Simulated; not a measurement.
**AlNH (quartet): correlated methods under varied settings at scale of all distances = 1.723**

Aim: run AlNH (quartet) at one geometry under a spread of methods and options, and see what each costs and gives.

Computed with an electronic-structure code, Gaussian basis. Level: the settings change from run to run.

17 further runs of the same task are left out: 1 for a mislabelled method, 1 for a known fault of the program, 11 that didn't finish, 4 set aside as unsound or not needed.

### 1 What is computed

The geometry derives from a PBE0/def2-TZVP stationary point (not a proven minimum). All distances are scaled together.

3 atoms, charge 0, spin multiplicity 4.

Atoms are counted from 1 here; the program's logs count them from 0.

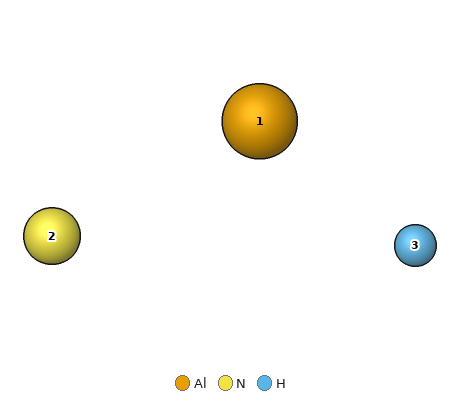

The geometry (aluminium amber, nitrogen yellow, hydrogen blue); atoms are numbered from 1 in the order of the file.

### 2 MRCISD+Q(relaxed)(5,6)/6-31G

Input file in.yaml:

```yaml
crystal:
  periodic: [false, false, false]
  atoms:
    - {symbol: Al, position_ang: [0.000000, -0.180337, 1.063823]}
    - {symbol: N, position_ang: [0.000000, 0.185263, -2.222228]}
    - {symbol: H, position_ang: [0.000000, 2.252946, 2.403421]}
basis:
  gaussian: {orbitals: 6-31G}
magnetization: {spin_polarized: false, initial_magnetization: 3}
correlation: {method: fic_mrcisd_q_relaxed, electrons: outside_noble_gas, active_space: {window: {electrons: 5, orbitals: 6}, states: [{multiplicity: 4, weights: [0.5, 1]}, {multiplicity: 6, weights: [1]}], root: 0}}
accuracy: high
```

The run is started by

```console
$ dft run in.yaml --threads 1 --pin off --events-out ev --progress --plain --max-ram 2393MiB
```

The log of the run, shortened:

```text
Functional definition: HF
  name "HF"
  cite "Fock, Z. Phys. 61, 126 (1930) doi:10.1007/BF01340294"
  parent pbe
[...]
508 factors; integrals over basis functions are off by at most 2.8e-9 eV
[...]
mean field -8074.53562074 eV, -296.7337109454 hartree, gradient 8.1e-9 eV, S^2 3.750000; 2 other end points of the search recorded, 0 dependent functions left out
reference -8074.53562074 eV, -296.7337109454 hartree; 12, 9 occupied and 12, 15 virtual orbitals, 508 factors
state -8075.51482324 eV, -296.7696959736 hartree
state -8074.49848208 eV, -296.7323461247 hartree
contracted CI cycle   1: correlation -0.00000000 eV, -0.0000000000 hartree, residual 9.18e0 eV
contracted CI cycle   2: correlation -1.76699580 eV, -0.0649358979 hartree, residual 1.62e0 eV
contracted CI cycle   3: correlation -1.83275270 eV, -0.0673524194 hartree, residual 7.85e-1 eV
contracted CI cycle   4: correlation -1.84858710 eV, -0.0679343227 hartree, residual 3.40e-1 eV
contracted CI cycle   5: correlation -1.85160284 eV, -0.0680451491 hartree, residual 1.54e-1 eV
contracted CI cycle   6: correlation -1.85221400 eV, -0.0680676089 hartree, residual 6.23e-2 eV
contracted CI cycle   7: correlation -1.85233075 eV, -0.0680718994 hartree, residual 3.26e-2 eV
contracted CI cycle   8: correlation -1.85237179 eV, -0.0680734079 hartree, residual 1.64e-2 eV
contracted CI cycle   9: correlation -1.85238164 eV, -0.0680737698 hartree, residual 9.22e-3 eV
[...]
contracted CI cycle   2: correlation -1.71287565 eV, -0.0629470193 hartree, residual 1.63e0 eV
contracted CI cycle   3: correlation -1.78838498 eV, -0.0657219360 hartree, residual 6.42e-1 eV
contracted CI cycle   4: correlation -1.80010781 eV, -0.0661527419 hartree, residual 2.34e-1 eV
contracted CI cycle   5: correlation -1.80173491 eV, -0.0662125366 hartree, residual 8.09e-2 eV
contracted CI cycle   6: correlation -1.80196540 eV, -0.0662210071 hartree, residual 4.03e-2 eV
contracted CI cycle   7: correlation -1.80202571 eV, -0.0662232235 hartree, residual 1.68e-2 eV
contracted CI cycle   8: correlation -1.80203563 eV, -0.0662235878 hartree, residual 7.26e-3 eV
contracted CI cycle   9: correlation -1.80203710 eV, -0.0662236420 hartree, residual 2.75e-3 eV
contracted CI cycle  10: correlation -1.80203733 eV, -0.0662236502 hartree, residual 8.46e-4 eV
contracted CI cycle  11: correlation -1.80203734 eV, -0.0662236509 hartree, residual 2.34e-4 eV
contracted CI cycle  12: correlation -1.80203734 eV, -0.0662236510 hartree, residual 8.04e-5 eV
contracted CI cycle  13: correlation -1.80203735 eV, -0.0662236510 hartree, residual 3.77e-5 eV
contracted CI cycle  14: correlation -1.80203735 eV, -0.0662236510 hartree, residual 1.68e-5 eV
contracted CI cycle  15: correlation -1.80203735 eV, -0.0662236510 hartree, residual 6.00e-6 eV
contracted CI cycle  16: correlation -1.80203735 eV, -0.0662236510 hartree, residual 2.20e-6 eV
contracted CI cycle  17: correlation -1.80203735 eV, -0.0662236510 hartree, residual 9.00e-7 eV
state -8074.48225305 eV, -296.7317497191 hartree; corrected -8076.40619081 eV, -296.8024531274 hartree
Total energy: -8077.48858529 eV, -296.8422303909 hartree
```

Run time: 2.3 s. Hardware: 1 thread of Arm Neoverse V1, shared host.

From the report: 46 determinants; active occupations (of the averaged states) 1.11, 1.01, 1.00, 1.00, 0.79, 0.10.

### 3 CCSDT(Q)/6-31G

Input file in.yaml:

```yaml
crystal:
  periodic: [false, false, false]
  atoms:
    - {symbol: Al, position_ang: [0.000000, -0.180337, 1.063823]}
    - {symbol: N, position_ang: [0.000000, 0.185263, -2.222228]}
    - {symbol: H, position_ang: [0.000000, 2.252946, 2.403421]}
basis:
  gaussian: {orbitals: 6-31G}
magnetization: {spin_polarized: false, initial_magnetization: 3}
hamiltonian: {xc: {name: r2SCAN}}
correlation: {method: ccsdt_q, electrons: valence}
```

Launched as before.

The log of the run, shortened:

```text
Functional definition: r2SCAN
  name "r2SCAN"
  cite "Furness, Kaplan, Ning, Perdew & Sun, J. Phys. Chem. Lett. 11, 8208 (2020) doi:10.1021/acs.jpclett.0c02405"
  cite "Furness, Kaplan, Ning, Perdew & Sun, J. Phys. Chem. Lett. 11, 9248 (2020) doi:10.1021/acs.jpclett.0c03077"
  parent r2scan
[...]
499 factors; integrals over basis functions are off by at most 5.9e-8 eV
[...]
mean field -8092.99950035 eV, -297.4122460059 hartree, gradient 5.1e-6 eV, S^2 3.750000; 9 other end points of the search recorded, 0 dependent functions left out
[...]
unrestricted determinant -8074.99252915 eV, -296.7505020197 hartree, S^2 4.3662
6 core orbitals not correlated: weight in the atoms' cores, before any rotation towards them, 1.000 or more for the frozen orbitals, at most 0.000 for the correlated occupied ones
reference -8074.06736809 eV, -296.7165029780 hartree; 6, 3 occupied and 12, 15 virtual orbitals, 499 factors
second order -2.09851138 eV of doubles, -0.35853406 eV of singles
cycle   1  -2.90472467 eV  change   -4.5e-1 eV  update   9.8e-2
[...]
cycle  32  -3.35400195 eV  change   -4.5e-8 eV  update   1.0e-6
perturbative correction -0.00176056 eV, -0.0000646995 hartree
Total energy: -8077.42313061 eV, -296.8398249758 hartree
```

It took 10 s on 1 thread of Arm Neoverse V1, shared host.

From the report: correlation -3.3558 eV; T1 0.039; largest double amplitude 0.28. The orbitals are Kohn-Sham ones, so correlation energy and T1 don't compare with those on Hartree-Fock orbitals.

### 4 NEVPT2(7,6)/STO-3G

in.yaml, as its differences from that of step 3:

```diff
@@ -7,5 +7,4 @@
 basis:
-  gaussian: {orbitals: 6-31G}
+  gaussian: {orbitals: STO-3G}
 magnetization: {spin_polarized: false, initial_magnetization: 3}
-hamiltonian: {xc: {name: r2SCAN}}
-correlation: {method: ccsdt_q, electrons: valence}
+correlation: {method: sc_nevpt2, electrons: outside_noble_gas, active_space: {window: {electrons: 7, orbitals: 6}}}
```

Same command.

The log of the run:

```text
Functional definition: HF
  name "HF"
  cite "Fock, Z. Phys. 61, 126 (1930) doi:10.1007/BF01340294"
  parent pbe
  exchange = exact_x
  correlation = 0
162 factors; integrals over basis functions are off by at most 2.4e-5 eV
mean field evaluation 1: about -7971.6820 eV, gradient 1.0e1 eV
mean field evaluation 2: about -7971.6901 eV, gradient 1.0e1 eV
mean field evaluation 4: about -7972.7155 eV, gradient 6.9e0 eV
mean field evaluation 8: about -7973.2186 eV, gradient 6.1e0 eV
mean field evaluation 16: about -7973.9392 eV, gradient 1.3e-6 eV
mean field -7973.93917689 eV, -293.0368598205 hartree, gradient 1.3e-6 eV, S^2 3.750000; 0 other end points of the search recorded, 0 dependent functions left out
reference -7973.93917689 eV, -293.0368598205 hartree; 12, 9 occupied and 3, 6 virtual orbitals, 162 factors
state -7975.40225894 eV, -293.0906270943 hartree
state -7975.40225894 eV, -293.0906270943 hartree; corrected -7975.69172065 eV, -293.1012646159 hartree
Total energy: -7975.69172065 eV, -293.1012646159 hartree
```

Wall time 0.24 s (1 thread of Arm Neoverse V1, shared host).

From the report: 55 determinants; active occupations 1.99, 1.76, 1.00, 1.00, 1.00, 0.25.

### 5 CCSDT(Q) on ROHF/6-31G

Input file in.yaml:

```yaml
crystal:
  periodic: [false, false, false]
  atoms:
    - {symbol: Al, position_ang: [0.000000, -0.180337, 1.063823]}
    - {symbol: N, position_ang: [0.000000, 0.185263, -2.222228]}
    - {symbol: H, position_ang: [0.000000, 2.252946, 2.403421]}
basis:
  gaussian: {orbitals: 6-31G}
magnetization: {spin_polarized: false, initial_magnetization: 3}
correlation: {method: ccsdt_q, electrons: outside_noble_gas}
accuracy: high
output: {forces: true}
```

Same command.

The log of the run, shortened:

```text
Functional definition: HF
  name "HF"
  cite "Fock, Z. Phys. 61, 126 (1930) doi:10.1007/BF01340294"
  parent pbe
[...]
508 factors; integrals over basis functions are off by at most 2.8e-9 eV
[...]
mean field -8074.53562074 eV, -296.7337109454 hartree, gradient 8.1e-9 eV, S^2 3.750000; 3 other end points of the search recorded, 0 dependent functions left out
[...]
determinant -8074.53562074 eV, -296.7337109454 hartree, with singles and doubles -8077.41725859 eV, -296.8396091831 hartree
determinant -8071.09748724 eV, -296.6073618696 hartree, with singles and doubles -8074.07454831 eV, -296.7167668461 hartree
determinant -8074.21876790 eV, -296.7220668183 hartree, with singles and doubles -8077.41661433 eV, -296.8395855072 hartree
determinant -8074.21876790 eV, -296.7220668183 hartree, with singles and doubles -8077.41663496 eV, -296.8395862650 hartree
[...]
unrestricted determinant -8074.99252918 eV, -296.7505020209 hartree, S^2 4.3662
6 core orbitals not correlated: weight in the atoms' cores, before any rotation towards them, 1.000 or more for the frozen orbitals, at most 0.000 for the correlated occupied ones
reference -8074.53562074 eV, -296.7337109454 hartree; 6, 3 occupied and 12, 15 virtual orbitals, 508 factors
second order -1.81207148 eV of doubles, -0.05454967 eV of singles
cycle   1  -2.42804510 eV  change   -5.6e-1 eV  update   1.0e-1
[...]
cycle  59  -2.92059857 eV  change  -7.6e-10 eV  update  8.9e-10
perturbative correction -0.00154492 eV, -0.0000567749 hartree
[...]
Total energy: -8077.45776424 eV, -296.8410977382 hartree
Atom 0 at     0.000000    -0.180337     1.063823 Å, force    -0.000000     1.164023     0.719473 eV/Å
Atom 1 at     0.000000     0.185263    -2.222228 Å, force     0.000000     0.021766    -0.043855 eV/Å
Atom 2 at     0.000000     2.252946     2.403421 Å, force    -0.000000    -1.185789    -0.675619 eV/Å
Dipole moment:     0.000000    -0.472870    -0.295471 e Å
```

Wall time 20 s (1 thread of Arm Neoverse V1, shared host).

From the report: correlation -2.9221 eV; T1 0.037; largest double amplitude 0.28.

(Part 1 of 2 ends here.)
